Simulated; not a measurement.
# Surface bands of Al(110), 19 layers

Wanted: the surface levels of Al(110), 19 layers, and its levels against the vacuum.

Method: plane-wave DFT, PBEsol, built-in PAW.

Experimental background.

For Al (clean (110) face, a compiled value), “Properties of real metallic surfaces: Effects of density functional semilocality and van der Waals nonlocality” (2017, arxiv:1702.08515) quotes earlier work: work function (clean (110) face, a compiled value) 4.23 eV.

### 1. Starting point

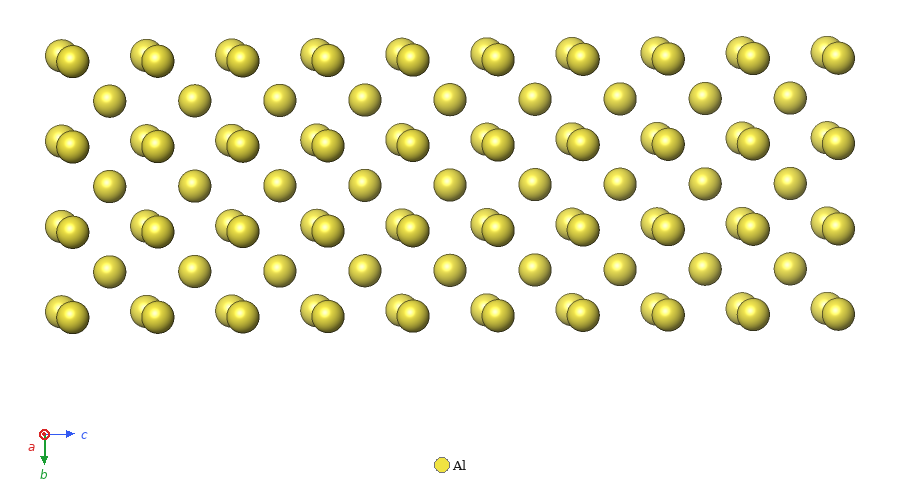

The starting structure, seen from the side, with the c axis across the page (aluminium yellow). 1×3×1 cells are drawn. Some periodic images of atoms are drawn too.

The cell holds 19 atoms: 19 Al. Its edges and angles: a = 4.050 Å, b = 2.864 Å, c = 43.774 Å, α = 90.0°, β = 90.0°, γ = 90.0°. Vacuum lies along c.

### 2. Relaxing the slab

The structure is relaxed first, because levels and dipoles at a surface follow the positions of the outer atoms.

input.yaml reads:

```yaml
crystal:
  lattice:
    - [4.05, 0.0, 0.0]
    - [0.0, 2.8637824638, 0.0]
    - [0.0, 0.0, 43.7740421742]
  atoms:
    - { symbol: Al, position: [0.0, 0.0, 0.2056013005] }
    - { symbol: Al, position: [0.5, 0.5, 0.2383122671] }
    - { symbol: Al, position: [0.0, 0.0, 0.2710232337] }
    - { symbol: Al, position: [0.5, 0.5, 0.3037342003] }
    - { symbol: Al, position: [0.0, 0.0, 0.336445167] }
    - { symbol: Al, position: [0.5, 0.5, 0.3691561336] }
    - { symbol: Al, position: [0.0, 0.0, 0.4018671002] }
    - { symbol: Al, position: [0.5, 0.5, 0.4345780668] }
    - { symbol: Al, position: [0.0, 0.0, 0.4672890334] }
    - { symbol: Al, position: [0.5, 0.5, 0.5] }
    - { symbol: Al, position: [0.0, 0.0, 0.5327109666] }
    - { symbol: Al, position: [0.5, 0.5, 0.5654219332] }
    - { symbol: Al, position: [0.0, 0.0, 0.5981328998] }
    - { symbol: Al, position: [0.5, 0.5, 0.6308438664] }
    - { symbol: Al, position: [0.0, 0.0, 0.663554833] }
    - { symbol: Al, position: [0.5, 0.5, 0.6962657997] }
    - { symbol: Al, position: [0.0, 0.0, 0.7289767663] }
    - { symbol: Al, position: [0.5, 0.5, 0.7616877329] }
    - { symbol: Al, position: [0.0, 0.0, 0.7943986995] }
kpoints:
  mp_grid: { grid: [10, 14, 1] }
hamiltonian:
  xc: pbesol
scf:
  occupations: { method: fermi_dirac, width: 0.1 }
  convergence: { dr2_threshold: 1.0e-08 }
efield:
  axis: 3
  dipole_correction: true
  ramp_position: 0.97
  ramp_width: 0.06
relax:
  f_tol: 0.01
  max_steps: 60
  constraints: [{ sites: [3, 4, 5, 6, 7, 8, 9, 10, 11, 12, 13, 14, 15] }]
output:
  write_potential: true
  write_density: true
  volumetric_format: npy
```

Launch:

```sh
$ dft run input.yaml --threads 2 --pin off --max-ram 3072MiB --backend cpu --events-out ev --progress --plain --runs-dir out
```

Numbers of over 12 decimals in the logs are rounded to 6 here.

Output:

```text
Engine: dft, x86_64-unknown-linux-gnu
Pseudopotentials: kind: paw
Pseudopotential: Al, paw, valence charge 3, recommended cutoff 420 eV (normal), Al.paw
Functional definition: PBEsol
  exchange = pbesol_x
  correlation = pbesol_c
Crystal: 19 atoms, lattice volume = 507.705 Å³
Basis set: ecut = 420 eV, 9943 PW (Γ), exchange–correlation on 60×40×600 points (8 copies of the dense FFT grid, shifted against one another)
Bands: 48, of which v1, the nominal top of the filled ones, is band 29 counted from 1 (28 counted from 0)
Symmetry: 4 space group operations
k-points: 48 of 140
Non-local potential: Al, projectors of the file, l = 0: 2, l = 1: 2, l = 2: 1
PAW form: soft (Blöchl's): semilocal exchange-correlation on the pseudo side does not see the compensation charge
PAW frozen core: Al, regenerated for the run's functional, and the local potential with it (the file was generated under x = pbe(κ = 0.804, μ = 0.219515), c = pbe(β = 0.066725))
PAW one-centre angular grid: Al, 110 points (default); XC on 64 Gauss nodes
Initial density: superposition of atomic densities (neutral atoms: chi_scale 0, normalization atom), corrected by the library's trained network
Initial wavefunctions: pseudopotential atomic-orbital guess
Functional: x = pbesol(κ = 0.804, μ = 0.123457), c = pbesol(β = 0.046)
SCF iter   1: F=—  HF=-9964.763371 eV  |F-HF|=—  |Δ(HF+E_count)|=         —  Δρ=9.64e-4  dr2=6.92e-3  ethr=1.77e-3  p=0.000 e·Å  D=1.03e-13 V/Å  ΔV_dip=-0.00 eV  dr2_dipole=6.93e-7  V_vac-E_F(+/−)=4.05/4.05 eV  ⟨swp⟩=12.5  Hψ=15006  notcnv=0  defer=28
efield: sawtooth ramp at fractional position 0.9700 (set: `efield.ramp_position`, or a place that a band, a saddle search or an elastic batch's reference lends), width 0.0600; the density the first Hamiltonian is built on has a dipole p = 0.000 e·Å; the dipole correction subtracts the counter field D = 1.03e-13 V/Å, which shifts the + side's vacuum level by -0.00 eV against the − side's; the planar-averaged density in the ramp window peaks in size at 1.3e-5 e/Å³
preconditioner: auto → LDOS  [metal: Δε(μ)=0.007 eV  Ē_g=6.692 eV  σ=0.100 eV  W_gap=0.02  n_scr=56 (ndim 8)  ℏωp=12.4 eV  f_vac=0.317  D(μ)=8.67/eV (n_scr^D=46)  β→1.0]
SCF iter   2: F=—  HF=-9964.766850 eV  |F-HF|=—  |Δ(HF+E_count)|=   3.48e-3  Δρ=2.19e-4  dr2=4.56e-4  ethr=1.21e-5  p=-0.000 e·Å  D=-2.86e-6 V/Å  ΔV_dip=0.00 eV  dr2_dipole=5.24e-7  V_vac-E_F(+/−)=4.11/4.11 eV  ⟨swp⟩=3.1  Hψ=5096  notcnv=0  defer=65
SCF iter   3: F=—  HF=-9964.766932 eV  |F-HF|=—  |Δ(HF+E_count)|=   8.24e-5  Δρ=7.33e-5  dr2=6.24e-5  ethr=8.01e-7  p=-0.000 e·Å  D=-1.63e-6 V/Å  ΔV_dip=0.00 eV  dr2_dipole=1.20e-8  V_vac-E_F(+/−)=4.13/4.13 eV  ⟨swp⟩=2.4  Hψ=3540  notcnv=0  defer=64
SCF iter   4: F=—  HF=-9964.767057 eV  |F-HF|=—  |Δ(HF+E_count)|=   1.24e-4  Δρ=2.23e-5  dr2=5.18e-6  ethr=1.10e-7  p=0.000 e·Å  D=5.24e-8 V/Å  ΔV_dip=-0.00 eV  dr2_dipole=2.00e-9  V_vac-E_F(+/−)=4.13/4.13 eV  ⟨swp⟩=2.4  Hψ=3584  notcnv=0  defer=64
SCF iter   5: F=—  HF=-9964.767057 eV  |F-HF|=—  |Δ(HF+E_count)|=   9.38e-7  Δρ=6.65e-6  dr2=3.92e-7  ethr=9.09e-9  p=0.000 e·Å  D=4.05e-8 V/Å  ΔV_dip=-0.00 eV  dr2_dipole=4.56e-10  V_vac-E_F(+/−)=4.13/4.13 eV  ⟨swp⟩=2.3  Hψ=3516  notcnv=0  defer=64
SCF iter   6: F=—  HF=-9964.767058 eV  |F-HF|=—  |Δ(HF+E_count)|=   4.84e-7  Δρ=1.52e-6  dr2=3.38e-8  ethr=6.87e-10  p=0.000 e·Å  D=5.73e-8 V/Å  ΔV_dip=-0.00 eV  dr2_dipole=1.61e-11  V_vac-E_F(+/−)=4.13/4.13 eV  ⟨swp⟩=2.7  Hψ=3591  notcnv=0  defer=64
SCF iter   7: F=-9964.767058 eV  HF=-9964.767058 eV  |F-HF|=1.45e-9  |Δ(HF+E_count)|=   2.46e-8  Δρ=2.53e-7  dr2=1.56e-9  ethr=1.75e-11  p=0.000 e·Å  D=2.80e-9 V/Å  ΔV_dip=-0.00 eV  dr2_dipole=1.24e-13  V_vac-E_F(+/−)=4.13/4.13 eV  ⟨swp⟩=10.0  Hψ=14639  notcnv=0
SCF 1 converged in 7 iterations: F = -9964.767058 eV  dr2 = 1.56e-9
  greatest PAW one-centre occupation: 0.485 electrons in one spin orbital (limit 2), on the Al atom at site 0 (counted from 0), in its partial waves of l = 0
relax step   1: F+E_penalty+E_count = -9964.76705800 eV  Δ(F+E_penalty+E_count) = +0.000e0 eV  max|allowed force component| = 2.909e-1 eV/Å  Δτ_max = 0.0000 Å  (7 SCF iters, accepted)
Initial density: handed on by an earlier stage of this run
Initial wavefunctions: those handed on with the density
iter 1 solved again at ethr=2.06e-4 eV; its pass at ethr=3.10e-3 eV (dr2=1.18e-1 eV) is discarded
SCF iter   1: F=—  HF=-9964.821097 eV  |F-HF|=—  |Δ(HF+E_count)|=         —  Δρ=1.77e-3  dr2=2.06e-1  ethr=2.06e-4  p=0.000 e·Å  D=2.80e-9 V/Å  ΔV_dip=-0.00 eV  dr2_dipole=4.87e-13  V_vac-E_F(+/−)=4.15/4.15 eV  ⟨swp⟩=2.2  Hψ=9602  notcnv=0  defer=111
efield: sawtooth ramp at fractional position 0.9700 (set: `efield.ramp_position`, or a place that a band, a saddle search or an elastic batch's reference lends), width 0.0600; the density the first Hamiltonian is built on has a dipole p = 0.000 e·Å; the dipole correction subtracts the counter field D = 2.80e-9 V/Å, which shifts the + side's vacuum level by -0.00 eV against the − side's; the planar-averaged density in the ramp window peaks in size at 6.8e-8 e/Å³
eigensolver tolerance schedule calibrated: the retry pair's looser diagonalisation under-reported the residual by θ = 0.43 (0.36/decade); ethr = c·dr2/N_el runs at the constant in force after the calibration composes with the one it found (an armed cap, an earlier calibration), c = 7.5e-3
preconditioner: auto → LDOS  [metal: Δε(μ)=0.004 eV  Ē_g=6.736 eV  σ=0.100 eV  W_gap=0.01  n_scr=56 (ndim 8)  ℏωp=12.4 eV  f_vac=0.323  D(μ)=8.70/eV (n_scr^D=46)  β→1.0]
SCF iter   2: F=—  HF=-9964.808559 eV  |F-HF|=—  |Δ(HF+E_count)|=   1.25e-2  Δρ=6.95e-4  dr2=6.89e-3  ethr=2.72e-5  p=-0.000 e·Å  D=-4.77e-7 V/Å  ΔV_dip=0.00 eV  dr2_dipole=5.32e-11  V_vac-E_F(+/−)=4.10/4.10 eV  ⟨swp⟩=2.8  Hψ=4008  notcnv=0  defer=112
SCF iter   3: F=—  HF=-9964.808100 eV  |F-HF|=—  |Δ(HF+E_count)|=   4.59e-4  Δρ=1.60e-4  dr2=8.24e-4  ethr=9.11e-7  p=-0.000 e·Å  D=-3.80e-7 V/Å  ΔV_dip=0.00 eV  dr2_dipole=1.10e-11  V_vac-E_F(+/−)=4.13/4.13 eV  ⟨swp⟩=3.7  Hψ=5175  notcnv=0  defer=111
SCF iter   4: F=—  HF=-9964.808049 eV  |F-HF|=—  |Δ(HF+E_count)|=   5.13e-5  Δρ=3.16e-5  dr2=5.48e-5  ethr=1.09e-7  p=-0.000 e·Å  D=-1.71e-7 V/Å  ΔV_dip=0.00 eV  dr2_dipole=2.30e-12  V_vac-E_F(+/−)=4.13/4.13 eV  ⟨swp⟩=2.5  Hψ=3871  notcnv=0  defer=111
SCF iter   5: F=—  HF=-9964.808169 eV  |F-HF|=—  |Δ(HF+E_count)|=   1.20e-4  Δρ=7.39e-6  dr2=1.99e-6  ethr=7.25e-9  p=-0.000 e·Å  D=-7.43e-8 V/Å  ΔV_dip=0.00 eV  dr2_dipole=9.89e-14  V_vac-E_F(+/−)=4.13/4.13 eV  ⟨swp⟩=3.1  Hψ=4593  notcnv=0  defer=112
[...]
SCF iter   5: F=—  HF=-9964.809697 eV  |F-HF|=—  |Δ(HF+E_count)|=   3.88e-6  Δρ=1.39e-6  dr2=2.10e-8  ethr=8.31e-10  p=-0.000 e·Å  D=-4.55e-9 V/Å  ΔV_dip=0.00 eV  dr2_dipole=1.16e-12  V_vac-E_F(+/−)=4.12/4.12 eV  ⟨swp⟩=2.4  Hψ=3713  notcnv=0  defer=120
SCF iter   6: F=-9964.809697 eV  HF=-9964.809697 eV  |F-HF|=1.14e-9  |Δ(HF+E_count)|=   2.61e-8  Δρ=3.02e-7  dr2=1.57e-9  ethr=1.75e-11  p=-0.000 e·Å  D=-1.49e-9 V/Å  ΔV_dip=0.00 eV  dr2_dipole=4.93e-13  V_vac-E_F(+/−)=4.12/4.12 eV  ⟨swp⟩=9.7  Hψ=14276  notcnv=0
SCF 3 converged in 6 iterations: F = -9964.809697 eV  dr2 = 1.57e-9
  greatest PAW one-centre occupation: 0.481 electrons in one spin orbital (limit 2), on the Al atom at site 18 (counted from 0), in its partial waves of l = 0
relax step   3: F+E_penalty+E_count = -9964.80969682 eV  Δ(F+E_penalty+E_count) = -1.528e-3 eV  max|allowed force component| = 1.031e-2 eV/Å  Δτ_max = 0.0172 Å  (6 SCF iters, accepted)
SCF iter   1: F=—  HF=-9964.809597 eV  |F-HF|=—  |Δ(HF+E_count)|=         —  Δρ=3.00e-5  dr2=5.33e-5  ethr=5.14e-7  p=-0.000 e·Å  D=-1.49e-9 V/Å  ΔV_dip=0.00 eV  dr2_dipole=5.79e-13  V_vac-E_F(+/−)=4.12/4.12 eV  ⟨swp⟩=2.1  Hψ=4397  notcnv=0  defer=120
efield: sawtooth ramp at fractional position 0.9700 (set: `efield.ramp_position`, or a place that a band, a saddle search or an elastic batch's reference lends), width 0.0600; the density the first Hamiltonian is built on has a dipole p = -0.000 e·Å; the dipole correction subtracts the counter field D = -1.49e-9 V/Å, which shifts the + side's vacuum level by +0.00 eV against the − side's; the planar-averaged density in the ramp window peaks in size at 7.5e-8 e/Å³
preconditioner: auto → LDOS  [metal: Δε(μ)=0.004 eV  Ē_g=6.727 eV  σ=0.100 eV  W_gap=0.01  n_scr=56 (ndim 8)  ℏωp=12.4 eV  f_vac=0.322  D(μ)=8.70/eV (n_scr^D=46)  β→1.0]
SCF iter   2: F=—  HF=-9964.809718 eV  |F-HF|=—  |Δ(HF+E_count)|=   1.22e-4  Δρ=1.31e-5  dr2=2.25e-6  ethr=9.35e-8  p=0.000 e·Å  D=1.11e-8 V/Å  ΔV_dip=-0.00 eV  dr2_dipole=1.23e-12  V_vac-E_F(+/−)=4.12/4.12 eV  ⟨swp⟩=2.2  Hψ=3371  notcnv=0  defer=120
SCF iter   3: F=—  HF=-9964.809715 eV  |F-HF|=—  |Δ(HF+E_count)|=   3.40e-6  Δρ=4.07e-6  dr2=4.18e-7  ethr=3.94e-9  p=-0.000 e·Å  D=-5.16e-9 V/Å  ΔV_dip=0.00 eV  dr2_dipole=2.15e-13  V_vac-E_F(+/−)=4.12/4.12 eV  ⟨swp⟩=2.3  Hψ=3814  notcnv=0  defer=120
SCF iter   4: F=-9964.809715 eV  HF=-9964.809715 eV  |F-HF|=5.29e-9  |Δ(HF+E_count)|=   7.48e-8  Δρ=4.00e-7  dr2=8.35e-10  ethr=1.75e-11  p=-0.000 e·Å  D=-4.23e-9 V/Å  ΔV_dip=0.00 eV  dr2_dipole=1.07e-13  V_vac-E_F(+/−)=4.12/4.12 eV  ⟨swp⟩=8.9  Hψ=16750  notcnv=0
SCF 4 converged in 4 iterations: F = -9964.809715 eV  dr2 = 8.35e-10
relax step   4: F+E_penalty+E_count = -9964.80971510 eV  Δ(F+E_penalty+E_count) = -1.828e-5 eV  max|allowed force component| = 3.349e-4 eV/Å  Δτ_max = 0.0019 Å  (4 SCF iters, accepted)
NSCF: frozen V_eff on 48 k-points
the search or the solves at the SCF's close seem to have found levels that the self-consistency loop had missed (the run counts 4). By its estimate they hold under 1e-12 electrons; where the run keeps them, the occupations were computed again with them
WARN: The output density's exchange-correlation potential varies sharply where the density is thin. Do not read a vacuum level from v_tot or v_xc, or from such a field of the output density. On a cell that repeats whose density bears no net charge and no dipole along the vacuum's axis use v_es (v_loc + v_h of the components); under efield.dipole_correction with no amplitude use v_es + v_field, which holds any externa [...]
SCF converged after 4 iterations
Free energy (F): -9964.809715 eV
Harris-Foulkes:  -9964.809715 eV  (|F-HF|=5.29e-9)
Internal energy: -9964.527038 eV  (E = F + TS)
E sigma→0 (E₀):  -9964.668377 eV
Entropy (-TS):   -0.282677 eV (-14.878 meV/atom)
Fermi energy:    3.325261 eV
Dipole field:    D = -0.000000 V/Å  (p = -0.000001 e·Å, saw-weighted, corrected)
Work function:   Φ+ = 4.1235 eV   Φ− = 4.1235 eV
Levels:          The Fermi level and band energies are counted from a zero that moves with the ramp; work functions are not
--- Per-component energies (eV) ---
  E_band       = -57.064876
  E_kinetic    = 427.217845
  E_local      = -26566.951460  (includes V_loc(G=0)·N_el)
  E_nonlocal   = 197.789803
  E_hartree    = 13250.809517
  E_xc         = -744.306604
  E_vxc        = -548.287726  (∫ρ·V_xc dr)
  E_paw        = -8639.191802  (= ΣΔE_a)
  E_vpaw       = -68.450274  (= ΣTr[D̂ρ^β])
  E_aug_tail   = -0.000048  (compensation charges beyond the density's cutoff)
  E_efield     = 0.000000  (sawtooth field / dipole correction)
  E_vefield    = -0.000000  (∫n·V_field dr)
  E_ewald      = 12109.742070
  E_core_change = 0.363642  (= ΣΔE_core)
  E_smearing   = -0.282677  (= −TS)
  E_closure    = -0.000000  (closes the sum)
  Σ components = -9964.809715   (vs F -9964.809715, Δ=0.00e0)
--- Forces (eV/Å), atoms counted from 1 ---
  atom   1  Al     0.00000000    -0.00000000    -0.00022434
  atom   2  Al    -0.00000000    -0.00000000     0.00018302
  atom   3  Al    -0.00000000     0.00000000     0.00033489
  atom   4  Al    -0.00000000    -0.00000000     0.00435420
  atom   5  Al    -0.00000000     0.00000000     0.07400843
  atom   6  Al    -0.00000000     0.00000000     0.04840626
  atom   7  Al    -0.00000000     0.00000000     0.04156310
  atom   8  Al     0.00000000    -0.00000000    -0.02994534
  atom   9  Al     0.00000000     0.00000000    -0.03390271
  atom  10  Al    -0.00000000     0.00000000     0.00000005
  atom  11  Al    -0.00000000     0.00000000     0.03390278
  atom  12  Al    -0.00000000     0.00000000     0.02994515
  atom  13  Al     0.00000000     0.00000000    -0.04156354
  atom  14  Al     0.00000000     0.00000000    -0.04840626
  atom  15  Al     0.00000000     0.00000000    -0.07400796
  atom  16  Al     0.00000000     0.00000000    -0.00435410
  atom  17  Al     0.00000000    -0.00000000    -0.00033495
  atom  18  Al     0.00000000    -0.00000000    -0.00018303
  atom  19  Al    -0.00000000    -0.00000000     0.00022433
  max |Σ_I F_I| component: 5.72e-11 eV/Å
--- Band table (eV; the first three rows and the last of 48) ---
  k-point 0: bands = [... 25 lower, 2.4832, 2.8698, 2.8877, 3.1247, 3.4407, 3.8548, 3.8725, 4.1998, ... 15 higher]
  k-point 1: bands = [... 25 lower, 2.5674, 2.9554, 2.9622, 3.2090, 3.5229, 3.9299, 3.9569, 4.2666, ... 15 higher]
  k-point 2: bands = [... 25 lower, 2.8202, 3.1561, 3.2040, 3.4618, 3.7576, 4.0856, 4.2100, 4.4104, ... 15 higher]
  k-point 47: bands = [... 25 lower, 0.8493, 0.9478, 1.2931, 1.4131, 1.4634, 1.5529, 1.9604, 2.1080, ... 15 higher]
--- Relaxed structure (4 steps of the walk, 4 accepted, 0 SCFs on fresh bases) ---
  F+E_penalty+E_count = -9964.80971510 eV   max|allowed force component| = 3.349e-4 eV/Å
  atoms:
    - { symbol: Al, position: [-2.028598279486524e-18, 0, 0.208982] }
    - { symbol: Al, position: [0.500000, 0.5, 0.238627] }
    - { symbol: Al, position: [-7.413719954494412e-19, 0, 0.272259] }
    - { symbol: Al, position: [0.500000, 0.5, 0.303734] }
    - { symbol: Al, position: [0.0, 0.0, 0.336445167] }
    - { symbol: Al, position: [0.500000, 0.5, 0.369156] }
    - { symbol: Al, position: [0.0, 0.0, 0.401867] }
    - { symbol: Al, position: [0.500000, 0.5, 0.4345780668] }
    - { symbol: Al, position: [0.0, 0.0, 0.4672890334] }
    - { symbol: Al, position: [0.500000, 0.5, 0.5] }
    - { symbol: Al, position: [0.0, 0.0, 0.5327109666] }
    - { symbol: Al, position: [0.500000, 0.5, 0.5654219332] }
    - { symbol: Al, position: [0.0, 0.0, 0.5981328998] }
    - { symbol: Al, position: [0.500000, 0.5, 0.6308438664] }
    - { symbol: Al, position: [0.0, 0.0, 0.663555] }
    - { symbol: Al, position: [0.500000, 0.5, 0.6962657997] }
    - { symbol: Al, position: [7.4137283111104e-19, 0, 0.727741] }
    - { symbol: Al, position: [0.500000, 0.5, 0.761373] }
    - { symbol: Al, position: [2.0285998532975806e-18, 0, 0.791018] }
```

Elapsed: 4.8 min, on 2 threads of AMD EPYC 7R43, shared host; peak memory 1.2 GiB; 8.4 min of CPU time.

Relaxation path:

| step | energy less that of the first step (eV) | largest force component (eV/Å) |
| --- | --- | --- |
| 1 | 0.0000 | 0.2909 |
| 2 | -0.0411 | 0.0674 |
| 3 | -0.0426 | 0.0103 |
| 4 | -0.0427 | 0.0003 |

The run keeps the 4 symmetry operations that it works with, so distortions that break them were not tested.

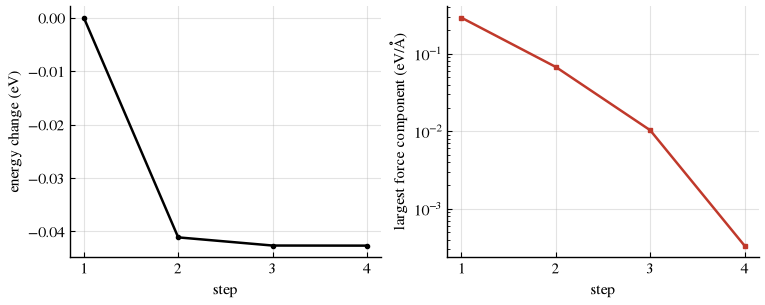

Energy and largest force along the relaxation.

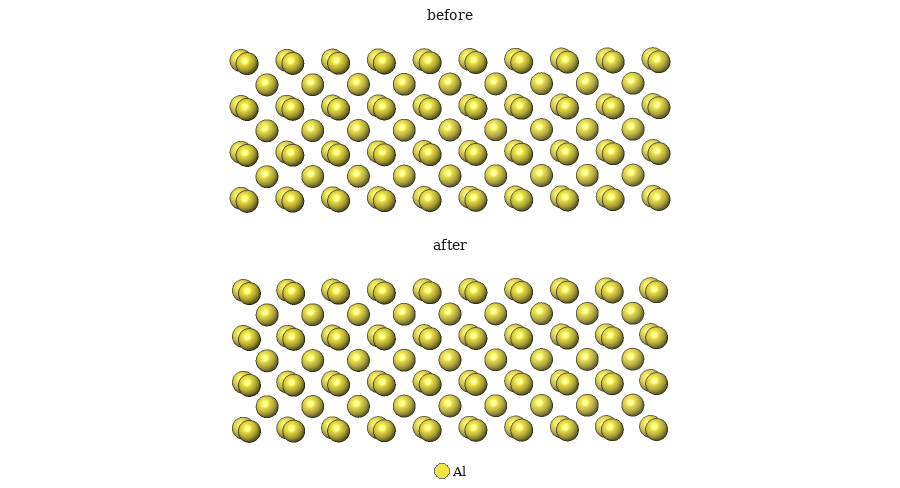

The structure before and after the relaxation, drawn at the same scale.

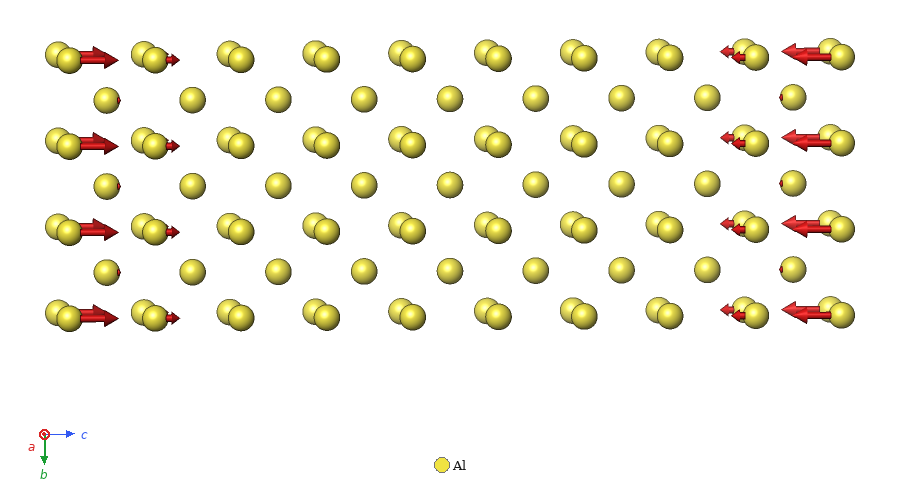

Displacements in the relaxation, exaggerated; the longest in the cell stands for 0.15 Å. 1×3×1 cells are drawn. Some periodic images of atoms are drawn too.

The atoms that moved most (Å):

| atom | dx | dy | dz | length |
| --- | --- | --- | --- | --- |
| Al19 | 0.000 | 0.000 | -0.148 | 0.148 |
| Al1 | 0.000 | 0.000 | 0.148 | 0.148 |
| Al17 | 0.000 | 0.000 | -0.054 | 0.054 |
| Al3 | 0.000 | 0.000 | 0.054 | 0.054 |
| Al18 | 0.000 | 0.000 | -0.014 | 0.014 |
| Al2 | 0.000 | 0.000 | 0.014 | 0.014 |

Numbers from this step:

```yaml
energy_at_zero_smearing: -9964.6684 eV
work_function_upper_face: 4.123 eV
```

The relaxation took 4 steps and lowered the energy by 0.043 eV; the largest force on the free atoms ends at 3.4e-4 eV/Å.

The work function of the upper face is 4.12 eV.

[end of part 1 of 2]

[Logs are printed without paths, hosts, clocks, repeated set-up lines and the standing remarks that a program may print on its own settings, such as how far it seeks lower states.]

[Hosts, paths, dates, database ids (printed as entryN), source tags and the programs' standing remarks are cut or masked in the printed files.]

[Maps of the electrostatic potential energy from the program leave out the sawtooth potential of an applied field or a dipole correction, so their vacuum need not be flat; planar profiles and work functions include it.]
